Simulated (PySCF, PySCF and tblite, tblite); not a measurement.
# C₅H₁₁NO: conformers and averaged spectra, part 3 of 3

PySCF and tblite. Atoms count from 0.

## 10. Boltzmann average: properties at PBE0/pcSseg-1 in chloroform

Job settings and geometry (Å):

```
{"job": {"study": "conf", "smiles": "CCCNC(C)=O", "search": {"seed": 5492, "n_embed": 150, "ff_keep": 22, "window": 3.0, "nmax": 10, "temps": [250, 273.15, 298.15, 323.15, 373.15], "t_ref": 298.15, "order": 0.001}, "level": {"nmr": {"xc": "PBE0", "basis": "pcSseg-1", "solvent": "chloroform"}, "j": {"xc": "B3LYP", "basis": {"default": "6-31G*", "H": "pcJ-1"}, "nuclei": ["H", "F", "P", "Si", "B"]}}, "kind": "conf"}, "charge": 0, "multiplicity": 1}
C     -1.991228     0.108571     0.891252
C     -1.801070    -0.229690    -0.581935
C     -0.443877    -0.884618    -0.844948
N      0.654778     0.001896    -0.540543
C      1.555018    -0.245368     0.439877
C      2.576728     0.862394     0.611366
O      1.547448    -1.258888     1.103176
H     -1.929465    -0.792633     1.496013
H     -1.218646     0.795330     1.229521
H     -2.960765     0.572783     1.055632
H     -2.583446    -0.918107    -0.905354
H     -1.886632     0.679045    -1.184168
H     -0.378423    -1.197818    -1.893548
H     -0.315506    -1.760090    -0.204629
H      0.689934     0.879134    -1.035078
H      3.109743     1.030821    -0.321770
H      2.081361     1.785826     0.904352
H      3.285288     0.577732     1.383213
```

Output:

```text
conformer  sym    E(xTB)   E(DFT)   G(298.15 K)  weight  dipole/D
    1     C1      0.000    0.000    0.000   0.4302    4.690
    2     C1      0.202    0.311    0.225   0.2940    4.699
    3     C1      0.381    0.330    0.264   0.2757    4.668

mean shielding (ppm) by class
class atoms           250 K   273.15 K   298.15 K   323.15 K   373.15 K
  0 C  0            174.172    174.162    174.153    174.146    174.134
  1 C  1             158.59    158.579    158.569    158.561    158.548
  2 C  2            144.572     144.56     144.55    144.541    144.527
  3 N  3             129.37    129.382    129.393    129.403     129.42
  4 C  4             15.078     15.093     15.107     15.118     15.136
  5 C  5            162.319    162.317    162.316    162.314    162.312
  6 O  6            -49.344    -49.327    -49.313    -49.301    -49.283
  7 H  7,8,9         30.722     30.721     30.721      30.72      30.72
  8 H  10,11         30.297     30.298     30.298     30.299     30.299
  9 H  12,13         28.255     28.257     28.258      28.26     28.261
 10 H  14            26.588      26.58     26.573     26.567     26.558
 11 H  15,16,17      29.694     29.694     29.695     29.695     29.696
```

Wall time 2.3 min (1 thread of Intel Xeon 6975P-C, shared host). This counts the runs that the step sums up.

The search (ETKDG and KDG, MMFF94s, GFN2-xTB) embedded 150 structures, kept 5 distinct ones after the force field and 3 after xTB; 3 were carried on (window 3.0 kcal/mol at the search's own energies). Energies: PBE0/pcSseg-1 in chloroform with D3(BJ).

The conformers at 298 K:

| no. | group | mirror pair | ΔE xTB | ΔE DFT | ΔG | weight (%) | μ (D) | C0–C1–C2–N3 (°) | C1–C2–N3–C4 (°) | C2–N3–C4–O6 (°) | A, B, C (GHz) |
| --- | --- | --- | --- | --- | --- | --- | --- | --- | --- | --- | --- |
| 1 | C1 | yes | 0.00 | 0.00 | 0.00 | 43.0 | 4.69 | -63 | 116 | 3 | 4.67, 1.47, 1.45 |
| 2 | C1 | yes | 0.20 | 0.31 | 0.23 | 29.4 | 4.70 | -179 | 109 | 4 | 6.88, 1.18, 1.09 |
| 3 | C1 | yes | 0.38 | 0.33 | 0.26 | 27.6 | 4.67 | -66 | -105 | -4 | 5.29, 1.39, 1.22 |

Energies in kcal/mol. ΔG holds xTB vibrations and rotation, symmetry numbers and mirror pairs.

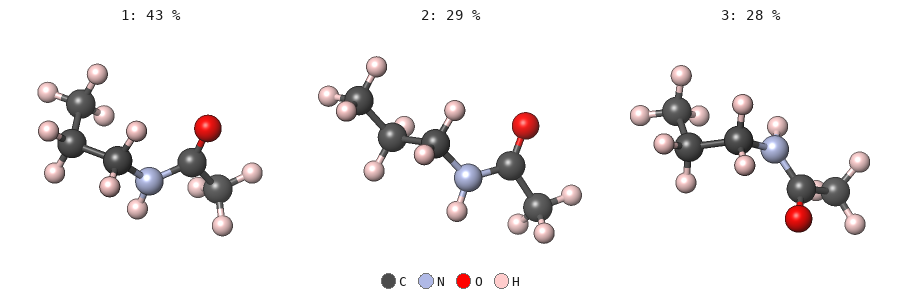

Conformers, most populated first.

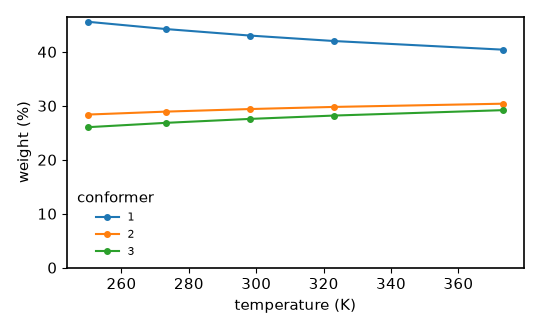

Weights against temperature.

How the weights hang on the way they are made:

| scheme | 1 | 2 | 3 | mean μ (D) |
| --- | --- | --- | --- | --- |
| DFT free energy | 43 | 29 | 28 | 4.69 |
| DFT energy, symmetry counted | 46 | 27 | 26 | 4.69 |
| DFT energy alone | 46 | 27 | 26 | 4.69 |
| xTB energy, symmetry counted | 45 | 32 | 24 | 4.69 |
| xTB free energy | 42 | 34 | 24 | 4.69 |
| lowest conformer only | 100 | 0 | 0 | 4.69 |
| equal weights | 33 | 33 | 33 | 4.69 |
| conformers found from three starts alone | 59 | 41 | 0 | 4.69 |

Shifts against references run at the same level (1H TMS 31.70, 13C TMS 187.6, 15N NH3 269.8, 17O H2O 342.2 ppm of shielding), by class of atoms, at 298 K:

| atoms | environment | no. 1 | no. 2 | no. 3 | average | measured |
| --- | --- | --- | --- | --- | --- | --- |
| C4 | amide carbonyl carbon | 173.1 | 171.9 | 172.0 | 172.5 | – |
| C2 | sp3 CH2 bonded to N | 42.5 | 44.0 | 42.9 | 43.0 | 40.7 |
| C1 | sp3 CH2 | 28.5 | 30.1 | 28.7 | 29.0 | 22.5 |
| C5 | methyl carbon α to a carbonyl | 25.2 | 25.3 | 25.3 | 25.3 | – |
| C0 | methyl carbon | 13.0 | 13.7 | 13.8 | 13.4 | 11.1 |
| H14 | hydrogen on an amide-type nitrogen | 4.82 | 5.18 | 5.54 | 5.12 | – |
| H12, H13 | hydrogen on an sp3 CH2 bonded to N | 3.51 | 3.35 | 3.43 | 3.44 | 3.18 |
| H15, H16, H17 | hydrogen on a methyl carbon α to a carbonyl | 2.02 | 1.98 | 2.00 | 2.00 | – |
| H10, H11 | hydrogen on an sp3 CH2 | 1.42 | 1.41 | 1.36 | 1.40 | 1.55 |
| H7, H8, H9 | hydrogen on a methyl carbon | 0.95 | 0.98 | 1.02 | 0.98 | 0.96 |
| N3 | amide-type nitrogen | 140.5 | 143.8 | 136.8 | 140.5 | – |
| O6 | amide-type carbonyl oxygen | 392.4 | 389.6 | 392.3 | 391.5 | – |

Measured: solution, not stated per compound (mostly CDCl3 or CCl4); Pretsch, Buehlmann, Badertscher, Structure Determination of Organic Compounds, 4th ed. (2009).

Couplings (Hz, B3LYP/6-31G*+pcJ-1; one pair named for each class), from conformers that hold 100 % of the weight:

| pair | bonds | no. 1 | no. 2 | no. 3 | average |
| --- | --- | --- | --- | --- | --- |
| H15–H16 | 2 | -15.2 | -15.2 | -15.2 | -15.2 |
| H12–H13 | 2 | -14.1 | -13.8 | -14.3 | -14.1 |
| H7–H8 | 2 | -13.9 | -13.8 | -13.8 | -13.8 |
| H10–H11 | 2 | -13.9 | -12.4 | -14.2 | -13.5 |
| H7–H10 | 3 | 7.3 | 7.4 | 7.5 | 7.4 |
| H10–H12 | 3 | 8.2 | 4.5 | 8.0 | 7.1 |
| H12–H14 | 3 | 6.4 | 6.8 | 7.1 | 6.7 |
| H10–H13 | 3 | 3.0 | 12.5 | 2.5 | 5.6 |

Effective distances for nuclear Overhauser effects, ⟨r⁻⁶⟩^(−1/6) over all pairs of two classes (Å): H10···H12 2.59; H7···H10 2.61; H12···H14 2.63; H14···H15 2.69; H10···H14 2.94; H7···H12 3.07; H7···H14 3.20.

## 11. Outcome

The summary covers parts 1 to 3.

```
                                         quantity                                                value
                                       conformers  3; the first in weight is no. 1 (C1), 43 % at 298 K
                          root-mean-square dipole                                               4.69 D
averaged 13C shifts (PBE0/pcSseg-1 in chloroform)                    172.5, 43.0, 29.0, 25.3, 13.4 ppm
 averaged 1H shifts (PBE0/pcSseg-1 in chloroform)                     5.12, 3.44, 2.00, 1.40, 0.98 ppm
```

What this shows: At 298 K conformer 1 holds 43 % of the ensemble (46 % at 250 K, 40 % at 373 K). Among conformers over 5 %, H14 differs by 0.72 ppm, while the average moves by 0.03 ppm from 250 to 373 K. Against 3 measured 13C shifts the average misses by 3.7 ppm, the leading conformer alone by 3.2 ppm. Against 3 measured 1H shifts the average misses by 0.14 ppm, the leading conformer alone by 0.16 ppm. Vibration is missing from the shifts, so part of that gap is not the functional's. Among vicinal couplings, H10–H13 differs most between the conformers listed (3.0 for no. 1, 12.5 for no. 2, 2.5 for no. 3; average 5.6 Hz). Where an open-chain amide-type bond turns slowly on the NMR time scale, such averages don't hold. Protons on O, N, S or Se exchange and bind to solvent, so their values hold for the lone molecule only.
